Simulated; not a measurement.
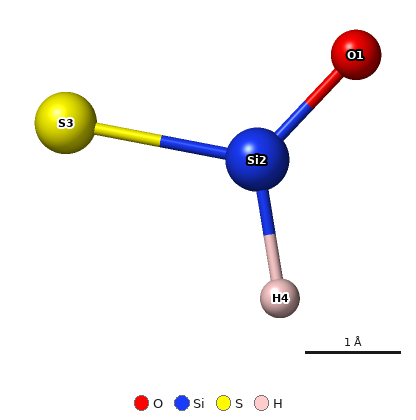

*The structure as given in the input (ball-and-stick view, seen on its broad side; atoms are numbered from 1 in the order of the input).*

Bond lengths as drawn: H–Si 1.48 Å, O–Si 1.52 Å and S–Si 2.07 Å.

**Single-point calculation of SiHSO**

SiHSO, multiplicity 2, computed with UKS r2SCAN-D4/def2-TZVPP.

The geometry comes from this level: PBE0-D4/def2-TZVP.

**Input**
```yaml
crystal:
  periodic: [false, false, false]
  atoms:
    - {symbol: O, position_ang: [1.180667, -1.147228, 0.065029]}
    - {symbol: Si, position_ang: [0.179901, -0.010761, -0.048155]}
    - {symbol: S, position_ang: [-1.787293, -0.184916, 0.581744]}
    - {symbol: H, position_ang: [0.426736, 1.342905, -0.598607]}
basis:
  gaussian: {orbitals: def2-TZVPP}
magnetization: {spin_polarized: true, initial_magnetization: 1}
hamiltonian: {xc: r2scan, dispersion: d4}
```

Machine: 2 threads of AMD EPYC, 54 GiB of memory available, shared host.

Command:
```bash
dft run in.yaml --threads 2 --pin off --events-out ev --progress --plain --max-ram 4352MiB
```

**What the program printed**
```
Functional definition: r2SCAN
  name "r2SCAN"
  cite "Furness, Kaplan, Ning, Perdew & Sun, J. Phys. Chem. Lett. 11, 8208 (2020) doi:10.1021/acs.jpclett.0c02405"
  cite "Furness, Kaplan, Ning, Perdew & Sun, J. Phys. Chem. Lett. 11, 9248 (2020) doi:10.1021/acs.jpclett.0c03077"
  parent r2scan
  parameter k0 = 0.174
  parameter k1 = 0.065
  parameter a1 = 4.9479
  exchange = r2scan_x(k0 = k0, k1 = k1, a1 = a1)
  correlation = r2scan_c
782 factors; their error is unknown
mean field evaluation 1: about -20766.0976 eV, gradient 4.9e1 eV
mean field evaluation 2: about -20597.6563 eV, gradient 1.4e2 eV
mean field evaluation 4: about -20767.7411 eV, gradient 3.4e1 eV
mean field evaluation 8: about -20775.0747 eV, gradient 9.5e-1 eV
mean field evaluation 16: about -20775.0582 eV, gradient 1.2e-3 eV
mean field evaluation 32: about -20771.0297 eV, gradient 2.3e1 eV
mean field evaluation 64: about -20773.6154 eV, gradient 1.3e1 eV
mean field -20775.05819327 eV, -763.4693067624 hartree, gradient 4.1e-6 eV, S^2 0.758276; 7 other end points of the search recorded, 0 dependent functions left out
reference -20775.05820404 eV, -763.4693071584 hartree; 20, 19 occupied and 109, 110 virtual orbitals, 782 factors
Total energy: -20775.07738237 eV, -763.4700119487 hartree
```

**Summary**

| quantity | value |
| --- | --- |
| outcome | converged |
| total energy | −20775.0774 eV |
| mean-field energy | −20775.0582 eV |
| dispersion energy | −0.0192 eV |
| ⟨S²⟩ | 0.758 |
| SCF solution under orbital rotations | stable |
| wall time | 4.2 s (CPU time 7.9 s) |
| peak memory | 0.28 GiB |
